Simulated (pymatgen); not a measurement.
# Replacing O by S in Mn₇CdO₁₂: what the powder lines tell

Mn₇CdO₁₂ in the cubic space group Im3̄; a = 7.507 Å (computed by DFT). Kinematic patterns for Cu Kα₁ radiation (1.5406 Å), with 10 %, 30 % and 40 % of the O atoms replaced at random by S. Each pattern is scaled to its strongest line.

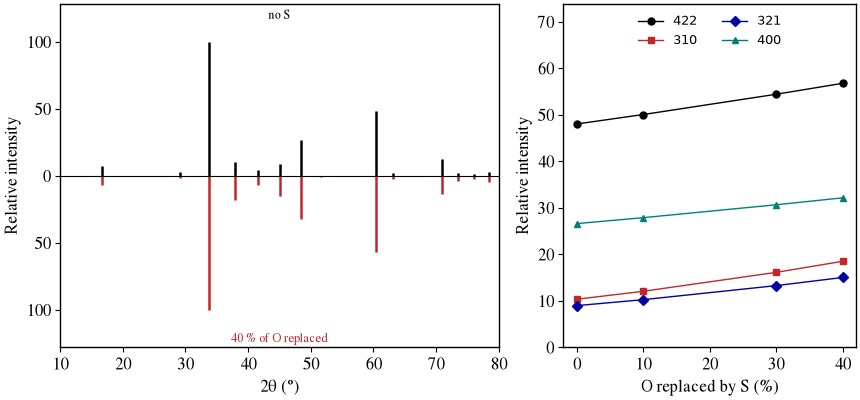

(422) at 60.35° changes most, from 48 % of the strongest line to 57 %. S has 16 electrons, O 8, so the site scatters X-rays more strongly, and lines in which it adds to or cancels the other atoms grow or fade. The cell was kept fixed, so the lines stay where they are; in a real solid solution the lattice constants would change too and shift them. The structure is taken as given: this run doesn't tell whether it is the form that the compound takes at room conditions.

Measured cost of the runs behind these results (pymatgen, X-ray powder pattern, Mn7CdO12): 4 runs, 1.3 s each, on 1 thread of Arm Neoverse V2, shared host.
